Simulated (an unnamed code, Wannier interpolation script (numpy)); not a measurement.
**Strain and the Hall conductivities of Zr**

Aim: follow the Hall conductivities of Zr as the cell is strained.

Program: the unnamed code. Level of theory: PBE, plane waves, spinors with spin–orbit coupling; Wannier interpolation. Results are calculated unless marked as measured.

**1. Set-up**

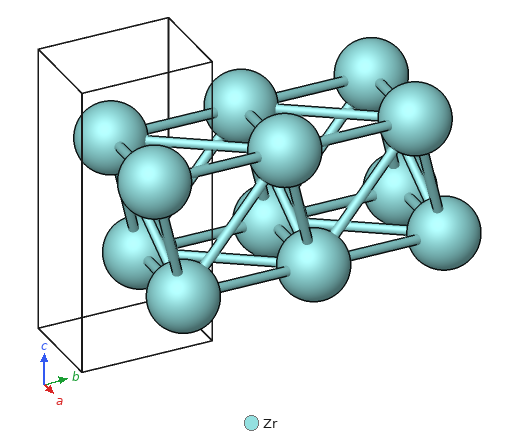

Start, viewed slightly off an axis; zirconium light teal. 2×3×1 cells are drawn.

The cell is taken from the Crystallography Open Database. 

**2. The state with spin–orbit coupling, the unnamed code**

A spin Hall current needs spin–orbit coupling here, so the states are spinors from the start. The run fixes the density and the energy scale for the windows of the Wannier step. A path through the zone is solved too, as a test for the model.

File input.yaml:

```yaml
crystal:
  lattice:
    - [3.232, 0.0, 0.0]
    - [-1.616, 2.798994105, 0.0]
    - [0.0, 0.0, 5.147]
  atoms:
    - { symbol: Zr, position: [0.3333333333, 0.6666666667, 0.25] }
    - { symbol: Zr, position: [0.6666666667, 0.3333333333, 0.75] }
kpoints:
  mp_grid: { grid: [8, 8, 4] }
  band_path:
    path:
      - [0.0, 0.0, 0.0]
      - [0.5, 0.0, 0.0]
      - [0.3333333333, 0.3333333333, 0.0]
      - [0.0, 0.0, 0.0]
      - [0.0, 0.0, 0.5]
      - [0.5, 0.0, 0.5]
    npoints: 15
scf:
  occupations: { method: fermi_dirac, width: 0.05 }
  n_extra_bands: 30
  max_iter: 120
hamiltonian:
  xc: pbe
magnetization:
  noncollinear: true
  spin_orbit: true
output:
  write_bands: true
  eigenvalues: true
checkpoint:
  write: ck
```

Started as:

```sh
> dft run input.yaml --threads 2 --pin off --max-ram 5120MiB --backend cpu --events-out ev --progress --plain --runs-dir out
```

Numbers of over 12 decimals in the logs are rounded to 6 here.

The log of the run:

```text
scf.n_extra_bands = 30 over 24 filled bands (N_el = 24.0): the run solves 54 bands
Engine: dft, aarch64-unknown-linux-gnu
Pseudopotentials: kind: paw_fr
Pseudopotential: Zr, paw_fr, valence charge 12, recommended cutoff 420 eV (normal), Zr.paw#standard-fr
Functional definition: PBE
  parameter kappa = 0.804
  parameter beta = 0.066725
  exchange = pbe_x(kappa = kappa, mu = beta*pi^2/3)
[...]
k-point 0: bands = [... 20 lower, 14.8146, 14.8146, 14.9140, 14.9140, 15.0136, 15.0136, 15.1734, 15.1734, ... 26 higher]
  k-point 1: bands = [... 20 lower, 14.4230, 14.4230, 14.6367, 14.6367, 14.6543, 14.6543, 14.7374, 14.7374, ... 26 higher]
  k-point 2: bands = [... 20 lower, 14.0478, 14.0478, 14.0478, 14.0478, 14.7316, 14.7316, 14.7316, 14.7316, ... 26 higher]
  k-point 29: bands = [... 20 lower, 13.1330, 13.1330, 13.1718, 13.1718, 13.9256, 13.9256, 13.9681, 13.9681, ... 26 higher]
[key lines of the parts left out:]
SCF converged after 7 iterations
Magnetization: |M| = 0.0000 μB,  M = (+0.0000, +0.0000, +0.0000) μB
Free energy (F): -8369.396795 eV
Fermi energy:    14.043994 eV
```

Run time: 17 s. Hardware: 2 threads of Arm Neoverse V1, shared host; peak memory 0.5 GiB; 34 s of CPU time.

Numbers from this step:

```
Fermi energy : 14.04 eV
```

The run, held to time reversal, converged; its Fermi energy lies at 14.04 eV on this program's zero.

**3. The Wannier set**

The dense sums are done on a tight-binding model made from this coarse mesh. The frozen window covers the Fermi energy, where the model has to be best; the outer window reaches high to give the trial orbitals states to project on.

Trial orbitals: Zr 5s, Zr 5p and Zr 4d (36 spinor functions). The windows are counted from the Fermi energy of the run before: outer to 30.5 eV above it, frozen to 3.0 eV.

input.yaml, the sections that differ from step 2:

```yaml
kpoints:
  mp_grid: { grid: [8, 8, 4] }
checkpoint:
  read: ck
output:
  wannier:
    kmesh: [5, 5, 3]
    projections:
      - { species: Zr, l: s, shell: 5 }
      - { species: Zr, l: p, shell: 5 }
      - { species: Zr, l: d, shell: 4 }
    seedname: w
    disentanglement: { window: [8.21, 44.56], frozen_window: [8.21, 17.04] }
# crystal, scf, hamiltonian, magnetization: as in step 2
```

The log of the run:

```text
Zr: the file doesn't list 5p, so it is added from the neutral free atom; the dataset's partial waves leave at most 3.6e-4 of an orbital's norm unspanned inside its sphere
[...]
Crystal: 2 atoms, lattice volume = 46.562 Å³
Basis set: ecut = 420 eV, 929 PW (Γ)
Bands: 54, of which v1, the nominal top of the filled ones, is band 24 counted from 1 (23 counted from 0)
[...]
k-point 0: bands = [... 20 lower, 14.8146, 14.8146, 14.9140, 14.9140, 15.0136, 15.0136, 15.1734, 15.1734, ... 26 higher]
  k-point 1: bands = [... 20 lower, 14.4230, 14.4230, 14.6367, 14.6367, 14.6543, 14.6543, 14.7374, 14.7374, ... 26 higher]
  k-point 2: bands = [... 20 lower, 14.0478, 14.0478, 14.0478, 14.0478, 14.7316, 14.7316, 14.7316, 14.7316, ... 26 higher]
  k-point 29: bands = [... 20 lower, 13.1330, 13.1330, 13.1718, 13.1718, 13.9256, 13.9256, 13.9681, 13.9681, ... 26 higher]
[key lines of the parts left out:]
SCF converged after 3 iterations
Magnetization: |M| = 0.0000 μB,  M = (+0.0000, +0.0000, +0.0000) μB
Free energy (F): -8369.396795 eV
Fermi energy:    14.044000 eV
```

Elapsed: 40 s, on 2 threads; peak memory 0.88 GiB.

The run wrote the overlaps, projections and energies for the next step.

**4. Interpolation on dense meshes**

The spin Berry curvature peaks sharply where spin–orbit coupling splits states near the Fermi energy, so the sum is repeated on finer meshes, and a temperature smooths the occupation step.

A script picks the subspace from the projections, lowers the spread by a short descent, and takes spin and orbital operators from the orthonormalised projections. Pairs of states closer than 0.02 eV are damped in the spin and orbital sums (the key broadening serves the optics alone). Meshes are rounded to multiples of the Wannier mesh, and the results are averaged over the point group, which imposes its zeros and equalities. The tops of the windows are set anew from the energies on the Wannier mesh. The key l_leaves_out drops the listed p shells from the orbital operator. 

File berry.in:

```
seed = w
model = projections
fermi_energy = 14.04399
temperature = 100
threads = 2
electrons = 8
meshes = 20 20 12  40 40 24  60 60 36
reduce_mesh = true
outer_window = 8.21 44.17
frozen_window = 8.21 17.04
subspace_iterations = 15
spread_steps = 150
start = atomic
l_leaves_out = 3 4  # p shells of the metals
broadening = 0.2
bands_file = bands.tsv
path = 0 0 0  0.5 -0 0  0.33333333 0.33333333 0  0 0 0  0 0 0.5  0.5 -0 0.5
check_window = 1.5
```

Started as:

```sh
> python berry.py berry.in
```

The log of the run:

```text
Wannier interpolation of Berry-phase quantities

 bands 86, functions 36, k-points 75 (5 5 3), neighbours 8
 states in the outer window: 64 to 68; frozen: 14 to 20
 subspace: Omega_I = 43.8361 A^2 after 15 iterations; least singular value of the projections 5.59e-02; spread descent 150 steps; share on the trial orbitals 0.9884
 total spread 57.6722 A^2
   n      centre (A)                     spread (A^2)
   1   -0.1930    2.4681    1.3757     1.6006
   2    0.1904    2.4825    1.3626     1.6036
   3    1.4205    0.3269    3.9448     1.6038
   4    1.4149    0.3385    3.9263     1.5904
   5   -0.2703    2.1783    0.6456     1.6729
   6    0.2033    2.1697    0.6284     1.6816
[...]
sums are averaged over 48 operations of the point group (24 with time reversal)
 Fermi level of the model for 8 electrons at 100 K: 14.0317 eV (-12 meV from the typed one)

 bands on the path within 1.5 eV of the Fermi level: miss against the run's own, r.m.s. 21.5 meV, largest 164 meV (1411 levels)
 model ready after 24 s

 anomalous Hall conductivity at the Fermi level (S/cm)
   mesh            T = 0: yz          zx          xy    |  T: yz          zx          xy       seconds   points summed
   20   20   12          0.0         0.0         0.0  |         0.0         0.0         0.0       7.0      4800
   40   40   24          0.0         0.0         0.0  |         0.0         0.0         0.0       5.5      3750
   60   60   36          0.0         0.0         0.0  |         0.0         0.0         0.0      14.5      9975
 mesh 20 20 12: spin Hall z:xy x:yz y:zx    -296.3     -33.7     -16.0; orbital    2297.6    5410.2    5084.7; Nernst   0.000   0.000   0.000
 mesh 40 40 24: spin Hall z:xy x:yz y:zx    -345.5     -79.5      -9.8; orbital    2321.0    5392.3    5119.2; Nernst   0.000   0.000   0.000
 mesh 60 60 36: spin Hall z:xy x:yz y:zx    -330.1     -51.3     -11.5; orbital    2343.6    5392.5    5075.1; Nernst   0.000   0.000   0.000
 largest part removed by the averaging on the shifted mesh 20 20 12 (noise of model and mesh): ahc 24, shc 48, ohc 282

 at the Fermi level, T = 100 K: states below 8.004, density of states 1.964 /eV a cell
[...]
plasma energies xx yy zz (eV):    3.709    3.709    3.808
[...]
spin Hall conductivity ((hbar/e) S/cm); rows current, columns field
   x         0.0        0.0        0.0
             0.0        0.0      -51.3
             0.0       11.5        0.0
   y         0.0        0.0       51.3
             0.0        0.0        0.0
           -11.5        0.0        0.0
   z         0.0     -330.1        0.0
           330.1        0.0        0.0
             0.0        0.0        0.0
 orbital (atom-centred) Hall conductivity ((hbar/e) S/cm); rows current, columns field
   x         0.0        0.0        0.0
             0.0        0.0     5392.5
             0.0    -5075.1        0.0
   y         0.0        0.0    -5392.5
             0.0        0.0        0.0
          5075.1        0.0        0.0
   z         0.0     2343.6        0.0
         -2343.6        0.0        0.0
             0.0        0.0        0.0
[...]
done after 51 s
```

Wall time 52 s (2 threads); peak memory 0.42 GiB.

The model follows the run's bands within 1.5 eV of the Fermi energy to 21 meV r.m.s. and 164 meV at worst, inside the 50 and 400 meV that were set as limits.

On the meshes from coarse to fine the spin Hall component z:xy at 100 K reads -296, -346 and -330 (hbar/e) S/cm. The last step changes it by about 5 %.

T = 100 K, mesh [60, 60, 36]. Table of spin Hall conductivity by shift of the Fermi energy, zero at the neutral filling; values in (hbar/e) S/cm:

```
shift of the Fermi energy (eV)   z:xy   x:yz   y:zx
                          -1.4    307    181    200
                          -1.2    277    515    515
                          -1.0    280   81.4    105
                          -0.8    239     30   41.2
                          -0.6  -18.8  -16.5   20.1
                          -0.4  -85.6   71.7   71.1
                          -0.2  -91.1  -32.8   27.9
                           0.0   -330  -51.3  -11.5
                           0.2    442   -168   11.7
                           0.4   17.8   -224   -167
                           0.6   -301   -256   -267
                           0.8   -656   -676   -693
                           1.0   -183   -401   -442
                           1.2  -49.0   -197   -311
                           1.4   -299   -202   -326
```

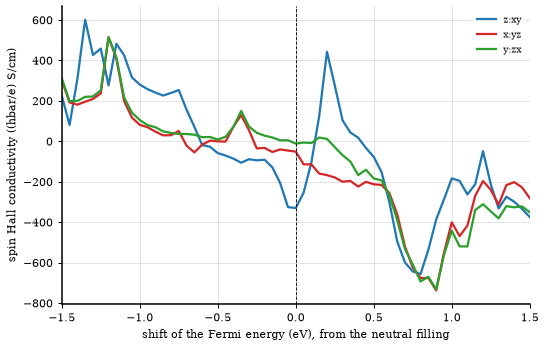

Spin Hall conductivity, plotted against shift of the Fermi energy.

**5. SCF on spinors, the unnamed code**

The cell is changed (volume strain -0.060, counted from the unstrained cell), and the chain is run anew.

The cell differs from the one that the last finished run ended in (a 3.232 → 3.166 Å, b 3.232 → 3.166 Å, c 5.147 → 5.042 Å).

input.yaml, the sections that differ from step 3:

```yaml
crystal:
  lattice:
    - [3.1660223, 0.0, 0.0]
    - [-1.58301115, 2.74185574, 0.0]
    - [0.0, 0.0, 5.0419297]
  atoms:
    - { symbol: Zr, position: [0.3333333333, 0.6666666667, 0.25] }
    - { symbol: Zr, position: [0.6666666667, 0.3333333333, 0.75] }
kpoints:
  mp_grid: { grid: [8, 8, 4] }
  band_path:
    path:
      - [0.0, 0.0, 0.0]
      - [0.5000000001, -1.0e-10, 0.0]
      - [0.3333333334, 0.3333333332, 0.0]
      - [0.0, 0.0, 0.0]
      - [0.0, 0.0, 0.5]
      - [0.5000000001, -1.0e-10, 0.5]
    npoints: 15
output:
  write_bands: true
  eigenvalues: true
checkpoint:
  write: ck
# scf, hamiltonian, magnetization: as in step 3
```

Started as:

```sh
> dft run input.yaml --threads 2 --pin off --max-ram 5120MiB --backend cpu --events-out ev --progress --plain --runs-dir out
```

The log of the run:

```text
[...]
Crystal: 2 atoms, lattice volume = 43.768 Å³
Basis set: ecut = 420 eV, 845 PW (Γ)
Bands: 54, of which v1, the nominal top of the filled ones, is band 24 counted from 1 (23 counted from 0)
Symmetry: 24 space group operations + 24 with time reversal
[...]
k-points: 30 of 256
Projection manifold: j_resolved (fully-relativistic pseudo-atomic orbitals)
[...]
k-point 0: bands = [... 20 lower, 15.8499, 15.8499, 15.9493, 15.9493, 16.0685, 16.0685, 16.4581, 16.4581, ... 26 higher]
  k-point 1: bands = [... 20 lower, 15.6109, 15.6109, 15.6653, 15.6653, 15.6777, 15.6777, 15.7615, 15.7615, ... 26 higher]
  k-point 2: bands = [... 20 lower, 15.0752, 15.0752, 15.0752, 15.0752, 15.7622, 15.7622, 15.7622, 15.7622, ... 26 higher]
  k-point 29: bands = [... 20 lower, 14.0830, 14.0830, 14.1255, 14.1255, 15.0149, 15.0149, 15.0626, 15.0626, ... 26 higher]
[key lines of the parts left out:]
SCF converged after 7 iterations
Magnetization: |M| = 0.0000 μB,  M = (+0.0000, +0.0000, +0.0000) μB
Free energy (F): -8369.327983 eV
Fermi energy:    15.083106 eV
```

Wall time 16 s (2 threads); peak memory 0.5 GiB.

Read from the output:

```yaml
fermi_energy: 15.08 eV
```

The run, held to time reversal, converged; its Fermi energy lies at 15.08 eV on this program's zero.

**6. Wannier functions**

The Wannier step is made anew for this run.

Trial orbitals: Zr 5s, Zr 5p and Zr 4d (36 spinor functions). The windows are counted from the Fermi energy of the run before: outer to 31.8 eV above it, frozen to 3.0 eV.

input.yaml, the sections that differ from step 5:

```yaml
kpoints:
  mp_grid: { grid: [8, 8, 4] }
checkpoint:
  read: ck
output:
  wannier:
    kmesh: [5, 5, 3]
    projections:
      - { species: Zr, l: s, shell: 5 }
      - { species: Zr, l: p, shell: 5 }
      - { species: Zr, l: d, shell: 4 }
    seedname: w
    disentanglement:
      window: [9.14, 46.88]
      frozen_window: [9.14, 18.08]
      conv_tol: 1.0e-07
      mix: 1.0
    minimise: true
    conv_tol: 1.0e-05
    max_iter: 1500
    write_tb: true
# crystal, scf, hamiltonian, magnetization: as in step 5
```

The log of the run:

```text
[...]
Crystal: 2 atoms, lattice volume = 43.768 Å³
Basis set: ecut = 420 eV, 845 PW (Γ)
Bands: 54, of which v1, the nominal top of the filled ones, is band 24 counted from 1 (23 counted from 0)
Symmetry: 24 space group operations + 24 with time reversal
[...]
k-points: 30 of 256
Projection manifold: j_resolved (fully-relativistic pseudo-atomic orbitals)
[...]
WARN: <dir> 1188 periodic images of 968 elements of H(R) lie 4.88e-4 to 1.95e-3 Å beyond their element's nearest image, near the 9.77e-4 Å window within which an element is shared among its images; whether they share it moves the interpolated H(k) by 1.8e-2 eV (Frobenius norm, root mean square over the Brillouin zone); at the model's own mesh points H(k) does not change
[key lines of the parts left out:]
SCF converged after 2 iterations
Magnetization: |M| = 0.0000 μB,  M = (+0.0000, +0.0000, +0.0000) μB
Free energy (F): -8369.327983 eV
Fermi energy:    15.083107 eV
```

It took 55 s on 2 threads; peak memory 0.87 GiB.

Read from the output:

```yaml
gauge_invariant_spread: 41.76 Å²
total_spread: 49.49 Å²
line_searches_of_the_spread: 32
subspace_iterations: 110
mean_miss_of_frozen_states_between_mesh_points: 0.006891 eV
```

**7. Interpolation on dense meshes**

The script again builds its own model from the overlaps and sums it.

File berry.in:

```
seed = w
model = projections
fermi_energy = 15.08311
temperature = 100
threads = 2
electrons = 8
meshes = 20 20 12  40 40 24  65 65 39
reduce_mesh = true
outer_window = 9.14 46.27
frozen_window = 9.14 18.08
subspace_iterations = 15
spread_steps = 150
start = atomic
broadening = 0.2
bands_file = bands.tsv
path = 0 0 0  0.5 -1e-10 0  0.33333333 0.33333333 0  0 0 0  0 0 0.5  0.5 -1e-10 0.5
check_window = 1.5
```

Started as:

```sh
> python berry.py berry.in
```

The log of the run:

```text
Wannier interpolation of Berry-phase quantities

 bands 86, functions 36, k-points 75 (5 5 3), neighbours 8
 states in the outer window: 64 to 68; frozen: 14 to 20
 subspace: Omega_I = 43.2639 A^2 after 15 iterations; least singular value of the projections 4.93e-02; spread descent 150 steps; share on the trial orbitals 0.9872
 total spread 57.0545 A^2
   n      centre (A)                     spread (A^2)
   1   -0.2312    2.4665    1.1575     1.6057
   2   -0.2344    2.4696    1.1557     1.6138
   3    1.7937    0.3143    3.6636     1.5906
   4    1.3562    0.2734    3.6801     1.6117
   5   -0.0766    2.1549    1.9223     1.6917
   6   -0.0792    2.1565    1.9240     1.6915
[...]
sums are averaged over 48 operations of the point group (24 with time reversal)
 Fermi level of the model for 8 electrons at 100 K: 15.0609 eV (-22 meV from the typed one)

 bands on the path within 1.5 eV of the Fermi level: miss against the run's own, r.m.s. 21.2 meV, largest 159 meV (1309 levels)
 model ready after 24 s

 anomalous Hall conductivity at the Fermi level (S/cm)
   mesh            T = 0: yz          zx          xy    |  T: yz          zx          xy       seconds   points summed
   20   20   12          0.0         0.0         0.0  |         0.0         0.0         0.0       6.9      4800
   40   40   24          0.0         0.0         0.0  |         0.0         0.0         0.0       5.4      3750
   65   65   39          0.0         0.0         0.0  |         0.0         0.0         0.0      16.0     11025
 mesh 20 20 12: spin Hall z:xy x:yz y:zx    -280.3     -25.4     -21.6; orbital    2609.6    5905.0    4495.2; Nernst   0.000   0.000   0.000
 mesh 40 40 24: spin Hall z:xy x:yz y:zx    -268.5     -31.9     -24.5; orbital    2738.9    5967.7    4509.1; Nernst   0.000   0.000   0.000
 mesh 65 65 39: spin Hall z:xy x:yz y:zx    -286.6     -76.3     -11.9; orbital    2686.8    5857.2    4510.7; Nernst   0.000   0.000   0.000
 largest part removed by the averaging on the shifted mesh 20 20 12 (noise of model and mesh): ahc 71, shc 32, ohc 183

 at the Fermi level, T = 100 K: states below 7.997, density of states 1.937 /eV a cell
[...]
plasma energies xx yy zz (eV):    4.223    4.223    4.148
[...]
spin Hall conductivity ((hbar/e) S/cm); rows current, columns field
   x         0.0        0.0        0.0
             0.0        0.0      -76.3
             0.0       11.9        0.0
   y         0.0        0.0       76.3
             0.0        0.0        0.0
           -11.9        0.0        0.0
   z         0.0     -286.6        0.0
           286.6        0.0        0.0
             0.0        0.0        0.0
 orbital (atom-centred) Hall conductivity ((hbar/e) S/cm); rows current, columns field
   x         0.0        0.0        0.0
             0.0        0.0     5857.2
             0.0    -4510.7        0.0
   y         0.0        0.0    -5857.2
             0.0        0.0        0.0
          4510.7        0.0        0.0
   z         0.0     2686.8        0.0
         -2686.8        0.0        0.0
             0.0        0.0        0.0
[...]
done after 52 s
```

The job ended after 53 s (2 threads; peak memory 0.44 GiB; 84 s of CPU time).

Counting electrons on the dense mesh moves the Fermi energy by -22 meV from the typed one; the mesh and smearing of the self-consistent run and the miss of the model all enter. All sums of the script use the moved value.

The model follows the run's bands within 1.5 eV of the Fermi energy to 21 meV r.m.s. and 159 meV at worst, inside the 50 and 400 meV that were set as limits.

On the meshes from coarse to fine the spin Hall component z:xy at 100 K reads -280, -268 and -287 (hbar/e) S/cm. The last step changes it by about 6 %.

(Part 1 of 2 ends here.)

[Logs and program files are shortened in this print: banners, set-up blocks, solver, clock and traceback lines can be left out without a mark of their own.]

[Logs are printed without paths, hosts, clocks, repeated set-up lines and the standing remarks that a program may print on its own settings, such as how far it seeks lower states.]

[Hosts, paths, dates, database ids (printed as entryN), source tags and the programs' standing remarks are cut or masked in the printed files.]

[Where a cell is said to come from a database of computed structures, the database is the Materials Project.]

[Lattice constants of own cells that a recipe calls measured were typed without a cited source.]
